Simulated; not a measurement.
# Infrared spectrum of ZnS from first principles

Wurtzite-2H (ZnS) in the hexagonal space group P6₃mc; a = 3.845 Å and c = 6.306 Å. The modes were computed with PBE by linear response (a plane-wave cutoff of 420 eV and 9 × 9 × 4 k-points), at the computed lattice constants. Each line is drawn with a width of 10 cm⁻¹, chosen for the plot; the lines are those of transverse modes, and the longitudinal ones of polar modes lie higher.

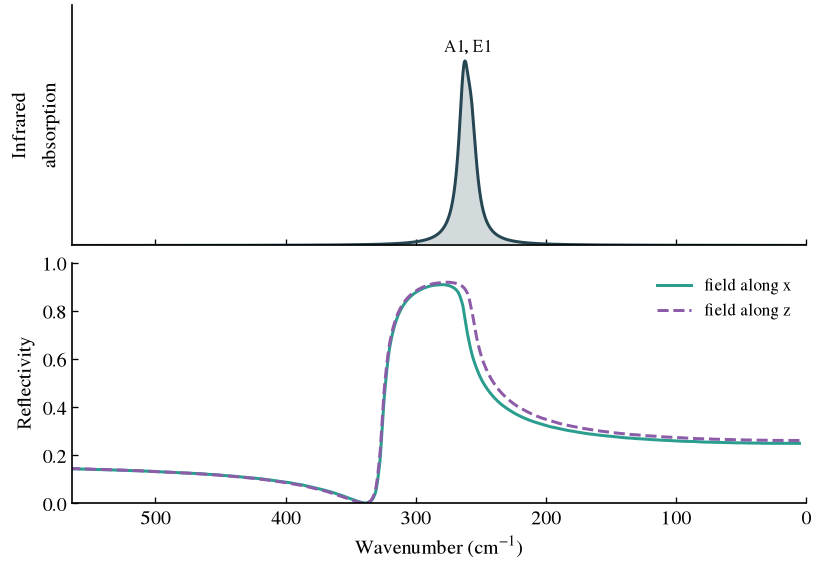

The primitive cell has four atoms, so there are 9 optical modes at the zone centre; they fall on six frequencies. The strongest infrared line is the E1 one at 262.8 cm⁻¹. With the field along x more than 80 % of the light is reflected from about 265 to 310 cm⁻¹: the reststrahlen band. The reflectivity treats each mode as an oscillator whose damping is assumed to be 2 % of its frequency.

Run time: 2.8 min on 4 threads of AMD EPYC (Zen 3), shared host (DFPT phonons, PBE, ZnS, 4 atoms, k-mesh 9×9×4, cutoff 420 eV).
